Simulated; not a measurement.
Molecular dynamics of Cd$_{2}$Te$_{2}$

The run: molecular dynamics of Cd$_{2}$Te$_{2}$ ((CdTe)2 ring). Method and program: RKS BLYP-d3bj/def2-SVP.

The geometry comes from this level: r2SCAN-D4/def2-SVP.

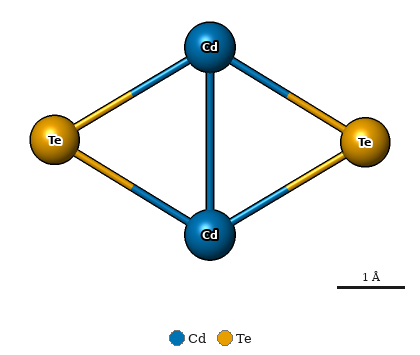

*The structure as given in the input (ball-and-stick view, seen at a tilt). Sticks mark near contacts.*

Bond lengths as drawn: Cd–Cd 2.85 Å and Cd–Te 2.74 Å.

**Input**
```yaml
crystal:
  periodic: [false, false, false]
  atoms:
    - {symbol: Cd, position_ang: [-1.310148, 0.051496, -0.555777]}
    - {symbol: Te, position_ang: [-0.915322, -0.351312, 2.125139]}
    - {symbol: Cd, position_ang: [1.310176, -0.051362, 0.555806]}
    - {symbol: Te, position_ang: [0.915294, 0.351188, -2.125178]}
basis:
  gaussian: {orbitals: def2-SVP}
hamiltonian: {xc: {name: BLYP}, dispersion: d3bj}
md: {timestep: 1 fs, n_steps: 15, ensemble: nve, temperature: 700, initial_velocities: maxwell_boltzmann, seed: 688}
scf: {omitted_lower_state_checks: [starts]}
```

Run on 4 threads of Arm Neoverse V2, 23 GiB of memory available, shared host.

Run as:
```bash
dft run in.yaml --threads 4 --pin off --events-out ev --progress --plain --max-ram 3916MiB
```

**The program's output**
```
Functional definition: BLYP
  name "BLYP"
  cite "Becke, Phys. Rev. A 38, 3098 (1988) doi:10.1103/PhysRevA.38.3098"
  cite "Lee, Yang & Parr, Phys. Rev. B 37, 785 (1988) doi:10.1103/PhysRevB.37.785"
  parameter beta = 0.0042
  parameter a = 0.04918
  parameter b = 0.132
  parameter c = 0.2533
  parameter d = 0.349
  exchange = b88_x(beta = beta)
  correlation = lyp_c(a = a, b = b, c = c, d = d)
these checks for a lower state are left out or cut short: starts
1256 factors; their error is unknown
mean field evaluation 1: about -23707.3241 eV, gradient 3.8e1 eV
mean field evaluation 2: about -23671.7243 eV, gradient 9.5e1 eV
mean field evaluation 4: about -23711.9912 eV, gradient 5.5e0 eV
mean field evaluation 8: about -23712.1079 eV, gradient 9.3e-2 eV
mean field evaluation 16: about -23712.1080 eV, gradient 2.9e-5 eV
mean field -23712.10795001 eV, -871.4038945189 hartree, gradient 2.9e-5 eV, S^2 0.000000; 0 other end points of the search recorded, 0 dependent functions left out
the calculation of the forces begins
reference -23712.10824914 eV, -871.4039055115 hartree; 44, 44 occupied and 70, 70 virtual orbitals, 1256 factors
md step     0: t =     0.00 fs  T =   700.0 K  F+E_penalty+E_count = -23712.70022960 eV  E_kin = 0.180964 eV  conserved = -23712.51926560 eV  (27 SCF iters)
these checks for a lower state are left out or cut short: starts, cluster_reference, orbital_swaps, neighbouring_geometries, increment
1256 factors; their error is unknown
mean field -23712.11262070 eV, -871.4040661635 hartree, gradient 1.1e-5 eV, S^2 0.000000; 0 other end points of the search recorded, 0 dependent functions left out
[... from here on the field's lines of each further geometry are left out, up to the last ...]
md step     1: t =     1.00 fs  T =   717.0 K  F+E_penalty+E_count = -23712.70463422 eV  E_kin = 0.185368 eV  conserved = -23712.51926651 eV  (33 SCF iters)
md step     2: t =     2.00 fs  T =   733.3 K  F+E_penalty+E_count = -23712.70883525 eV  E_kin = 0.189568 eV  conserved = -23712.51926740 eV  (33 SCF iters)
md step     3: t =     3.00 fs  T =   748.7 K  F+E_penalty+E_count = -23712.71281789 eV  E_kin = 0.193550 eV  conserved = -23712.51926824 eV  (33 SCF iters)
md step     4: t =     4.00 fs  T =   763.2 K  F+E_penalty+E_count = -23712.71656870 eV  E_kin = 0.197300 eV  conserved = -23712.51926886 eV  (33 SCF iters)
md step     5: t =     5.00 fs  T =   776.8 K  F+E_penalty+E_count = -23712.72007610 eV  E_kin = 0.200807 eV  conserved = -23712.51926942 eV  (33 SCF iters)
md step     6: t =     6.00 fs  T =   789.3 K  F+E_penalty+E_count = -23712.72332980 eV  E_kin = 0.204060 eV  conserved = -23712.51926993 eV  (33 SCF iters)
md step     7: t =     7.00 fs  T =   800.9 K  F+E_penalty+E_count = -23712.72632090 eV  E_kin = 0.207051 eV  conserved = -23712.51927028 eV  (33 SCF iters)
md step     8: t =     8.00 fs  T =   811.4 K  F+E_penalty+E_count = -23712.72904251 eV  E_kin = 0.209772 eV  conserved = -23712.51927099 eV  (33 SCF iters)
md step     9: t =     9.00 fs  T =   820.9 K  F+E_penalty+E_count = -23712.73148783 eV  E_kin = 0.212217 eV  conserved = -23712.51927121 eV  (33 SCF iters)
md step    10: t =    10.00 fs  T =   829.3 K  F+E_penalty+E_count = -23712.73365257 eV  E_kin = 0.214381 eV  conserved = -23712.51927129 eV  (32 SCF iters)
md step    11: t =    11.00 fs  T =   836.5 K  F+E_penalty+E_count = -23712.73553345 eV  E_kin = 0.216262 eV  conserved = -23712.51927128 eV  (33 SCF iters)
md step    12: t =    12.00 fs  T =   842.7 K  F+E_penalty+E_count = -23712.73712837 eV  E_kin = 0.217857 eV  conserved = -23712.51927119 eV  (33 SCF iters)
md step    13: t =    13.00 fs  T =   847.8 K  F+E_penalty+E_count = -23712.73843649 eV  E_kin = 0.219165 eV  conserved = -23712.51927107 eV  (33 SCF iters)
md step    14: t =    14.00 fs  T =   851.7 K  F+E_penalty+E_count = -23712.73945795 eV  E_kin = 0.220187 eV  conserved = -23712.51927087 eV  (33 SCF iters)
the calculation of the forces begins
reference -23712.15301157 eV, -871.4055505006 hartree; 44, 44 occupied and 70, 70 virtual orbitals, 1256 factors
these checks for a lower state are left out or cut short: starts
1256 factors; their error is unknown
mean field -23712.15271053 eV, -871.4055394377 hartree, gradient 1.5e-5 eV, S^2 0.000000; 0 other end points of the search recorded, 0 dependent functions left out
the calculation of the forces begins
reference -23712.15301157 eV, -871.4055505006 hartree; 44, 44 occupied and 70, 70 virtual orbitals, 1256 factors
md step    15: t =    15.00 fs  T =   854.6 K  F+E_penalty+E_count = -23712.74019402 eV  E_kin = 0.220923 eV  conserved = -23712.51927060 eV  (14 SCF iters)
```

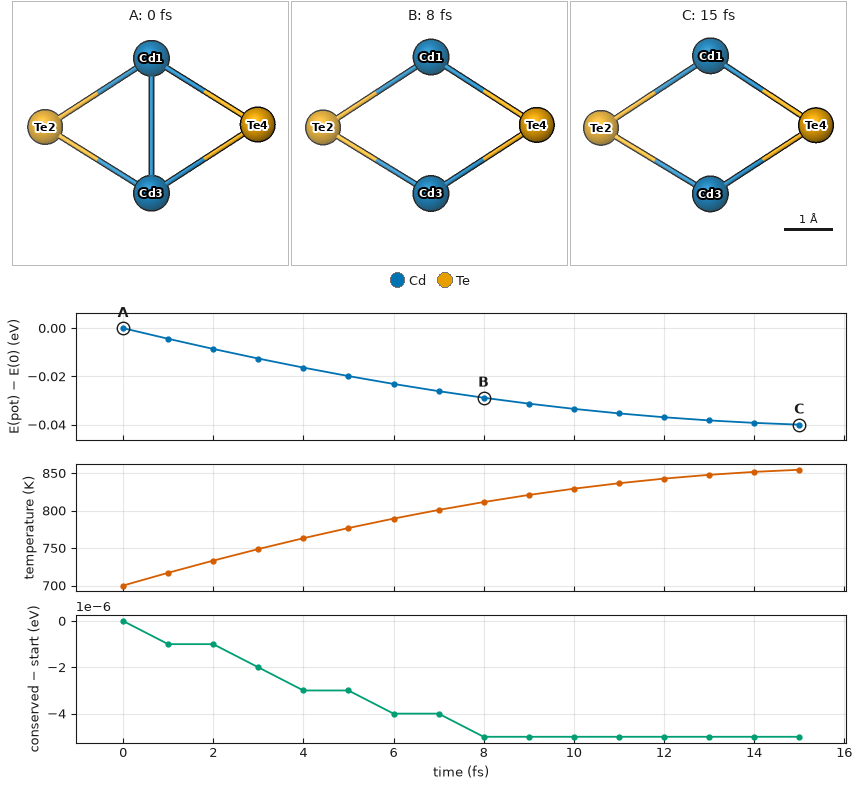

*Frames of the molecular dynamics (ball-and-stick, seen at a tilt) above the curves, on which the letters mark them.*

The trajectory kept here has 16 frames over 15 fs. The temperature starts at 700 K, ranges from 700 to 855 K and averages 837 K over the second half. The potential energy ends 0.040 eV below its first value. The conserved quantity stays within 5e-06 eV. After an unweighted best fit of the last frame on the first, the root-mean-square displacement is 0.04 Å.

```
Total energy: -23712.74049506 eV, -871.4271401206 hartree
Atom 0 at    -1.351503     0.037579    -0.596983 Å, force    -0.223453    -0.017209     0.198477 eV/Å
Atom 1 at    -0.915610    -0.341843     2.173321 Å, force    -0.079623    -0.015975    -0.048184 eV/Å
Atom 2 at     1.330073    -0.068280     0.544399 Å, force     0.176351    -0.038848     0.382679 eV/Å
Atom 3 at     0.934486     0.368884    -2.127009 Å, force     0.126725     0.072031    -0.532972 eV/Å
Dipole moment:    -0.003472    -0.007046    -0.050825 e Å
Checks for a lower state left out: starts
```

**Trajectory as extended XYZ (Å, eV, eV/Å), 16 frames, from step=0 to step=15**
```
4
Properties=species:S:1:pos:R:3:forces:R:3 step=0 time_fs=0.0 energy=-23712.70023 temperature=700.0
Cd   -1.3101    0.0515   -0.5558   -0.5793   0.0227  -0.2457
Te   -0.9153   -0.3513    2.1251   -0.2664  -0.1022   0.6187
Cd    1.3102   -0.0514    0.5558    0.5791  -0.0228   0.2456
Te    0.9153    0.3512   -2.1252    0.2665   0.1023  -0.6186
4
Properties=species:S:1:pos:R:3:forces:R:3 step=1 time_fs=1.0 energy=-23712.70463 temperature=717.0
Cd   -1.3126    0.0506   -0.5585   -0.5577   0.0188  -0.2112
Te   -0.9152   -0.3506    2.1282   -0.2543  -0.0954   0.5711
Cd    1.3112   -0.0525    0.5549    0.5530  -0.0245   0.2579
Te    0.9165    0.3523   -2.1250    0.2591   0.1011  -0.6177
4
Properties=species:S:1:pos:R:3:forces:R:3 step=2 time_fs=2.0 energy=-23712.70884 temperature=733.3
Cd   -1.3152    0.0496   -0.5612   -0.5356   0.0151  -0.1772
Te   -0.9152   -0.3500    2.1312   -0.2421  -0.0888   0.5237
Cd    1.3124   -0.0536    0.5539    0.5265  -0.0261   0.2697
Te    0.9176    0.3535   -2.1248    0.2512   0.0998  -0.6162
4
Properties=species:S:1:pos:R:3:forces:R:3 step=3 time_fs=3.0 energy=-23712.71282 temperature=748.7
Cd   -1.3177    0.0487   -0.5639   -0.5131   0.0115  -0.1438
Te   -0.9151   -0.3493    2.1343   -0.2298  -0.0823   0.4765
Cd    1.3135   -0.0547    0.5530    0.4998  -0.0277   0.2813
Te    0.9188    0.3546   -2.1247    0.2431   0.0984  -0.6139
4
Properties=species:S:1:pos:R:3:forces:R:3 step=4 time_fs=4.0 energy=-23712.71657 temperature=763.2
Cd   -1.3204    0.0478   -0.5667   -0.4903   0.0081  -0.1110
Te   -0.9151   -0.3487    2.1374   -0.2173  -0.0758   0.4296
Cd    1.3147   -0.0558    0.5522    0.4728  -0.0292   0.2924
Te    0.9201    0.3558   -2.1247    0.2347   0.0969  -0.6109
4
Properties=species:S:1:pos:R:3:forces:R:3 step=5 time_fs=5.0 energy=-23712.72008 temperature=776.8
Cd   -1.3230    0.0469   -0.5694   -0.4671   0.0049  -0.0789
Te   -0.9151   -0.3480    2.1406   -0.2047  -0.0696   0.3831
Cd    1.3159   -0.0569    0.5513    0.4457  -0.0306   0.3031
Te    0.9213    0.3569   -2.1247    0.2261   0.0953  -0.6072
4
Properties=species:S:1:pos:R:3:forces:R:3 step=6 time_fs=6.0 energy=-23712.72333 temperature=789.3
Cd   -1.3257    0.0459   -0.5722   -0.4436   0.0019  -0.0475
Te   -0.9151   -0.3474    2.1438   -0.1920  -0.0634   0.3370
Cd    1.3172   -0.0581    0.5505    0.4185  -0.0319   0.3133
Te    0.9225    0.3581   -2.1247    0.2171   0.0935  -0.6028
4
Properties=species:S:1:pos:R:3:forces:R:3 step=7 time_fs=7.0 energy=-23712.72632 temperature=800.9
Cd   -1.3285    0.0450   -0.5750   -0.4198  -0.0010  -0.0169
Te   -0.9151   -0.3468    2.1470   -0.1794  -0.0575   0.2915
Cd    1.3185   -0.0592    0.5497    0.3912  -0.0331   0.3231
Te    0.9238    0.3593   -2.1248    0.2079   0.0916  -0.5977
4
Properties=species:S:1:pos:R:3:forces:R:3 step=8 time_fs=8.0 energy=-23712.72904 temperature=811.4
Cd   -1.3312    0.0441   -0.5778   -0.3957  -0.0037   0.0130
Te   -0.9151   -0.3461    2.1503   -0.1667  -0.0517   0.2465
Cd    1.3199   -0.0603    0.5489    0.3639  -0.0342   0.3324
Te    0.9251    0.3604   -2.1249    0.1985   0.0896  -0.5919
4
Properties=species:S:1:pos:R:3:forces:R:3 step=9 time_fs=9.0 energy=-23712.73149 temperature=820.9
Cd   -1.3340    0.0432   -0.5805   -0.3715  -0.0062   0.0420
Te   -0.9152   -0.3455    2.1535   -0.1540  -0.0460   0.2022
Cd    1.3213   -0.0614    0.5482    0.3367  -0.0353   0.3412
Te    0.9264    0.3616   -2.1251    0.1888   0.0874  -0.5854
4
Properties=species:S:1:pos:R:3:forces:R:3 step=10 time_fs=10.0 energy=-23712.73365 temperature=829.3
Cd   -1.3369    0.0422   -0.5833   -0.3471  -0.0085   0.0702
Te   -0.9152   -0.3449    2.1568   -0.1414  -0.0406   0.1586
Cd    1.3227   -0.0626    0.5475    0.3095  -0.0361   0.3495
Te    0.9277    0.3628   -2.1253    0.1789   0.0852  -0.5783
4
Properties=species:S:1:pos:R:3:forces:R:3 step=11 time_fs=11.0 energy=-23712.73553 temperature=836.5
Cd   -1.3398    0.0413   -0.5860   -0.3225  -0.0106   0.0976
Te   -0.9153   -0.3443    2.1601   -0.1288  -0.0353   0.1156
Cd    1.3241   -0.0637    0.5468    0.2825  -0.0369   0.3572
Te    0.9291    0.3640   -2.1255    0.1688   0.0828  -0.5705
4
Properties=species:S:1:pos:R:3:forces:R:3 step=12 time_fs=12.0 energy=-23712.73713 temperature=842.7
Cd   -1.3427    0.0404   -0.5888   -0.2979  -0.0125   0.1241
Te   -0.9153   -0.3437    2.1634   -0.1163  -0.0302   0.0734
Cd    1.3256   -0.0648    0.5462    0.2556  -0.0376   0.3644
Te    0.9304    0.3652   -2.1259    0.1585   0.0803  -0.5620
4
Properties=species:S:1:pos:R:3:forces:R:3 step=13 time_fs=13.0 energy=-23712.73844 temperature=847.8
Cd   -1.3456    0.0394   -0.5915   -0.2731  -0.0143   0.1498
Te   -0.9154   -0.3431    2.1667   -0.1040  -0.0253   0.0321
Cd    1.3271   -0.0660    0.5455    0.2290  -0.0381   0.3711
Te    0.9317    0.3664   -2.1262    0.1481   0.0777  -0.5529
4
Properties=species:S:1:pos:R:3:forces:R:3 step=14 time_fs=14.0 energy=-23712.73946 temperature=851.7
Cd   -1.3485    0.0385   -0.5943   -0.2483  -0.0158   0.1746
Te   -0.9155   -0.3425    2.1700   -0.0917  -0.0205  -0.0085
Cd    1.3286   -0.0671    0.5450    0.2025  -0.0386   0.3772
Te    0.9331    0.3677   -2.1266    0.1375   0.0749  -0.5433
4
Properties=species:S:1:pos:R:3:forces:R:3 step=15 time_fs=15.0 energy=-23712.74019 temperature=854.6
Cd   -1.3515    0.0376   -0.5970   -0.2235  -0.0172   0.1985
Te   -0.9156   -0.3418    2.1733   -0.0796  -0.0160  -0.0482
Cd    1.3301   -0.0683    0.5444    0.1764  -0.0388   0.3827
Te    0.9345    0.3689   -2.1270    0.1267   0.0720  -0.5330
```

**Key numbers**

| quantity | value |
| --- | --- |
| outcome | finished |
| mean temperature over the second half | 837 K |
| trajectory | 15 steps, 15 fs |
| ensemble | nve |
| temperature in the input | 700 K |
| time step | 1 fs |
| potential energy (last step) | −23712.7405 eV |
| mean-field energy (last step) | −23712.1530 eV |
| dispersion energy (last step) | −0.5875 eV |
| SCF solution under orbital rotations (last step) | stable |
| largest force (length of the vector) (last step) | 0.553 eV/Å |
| dipole moment (last step) | 0.25 D |
| wall time | 30 s (CPU time 1.9 min) |
| peak memory | 0.19 GiB |

**Remarks**

So short a trajectory is not equilibrated.
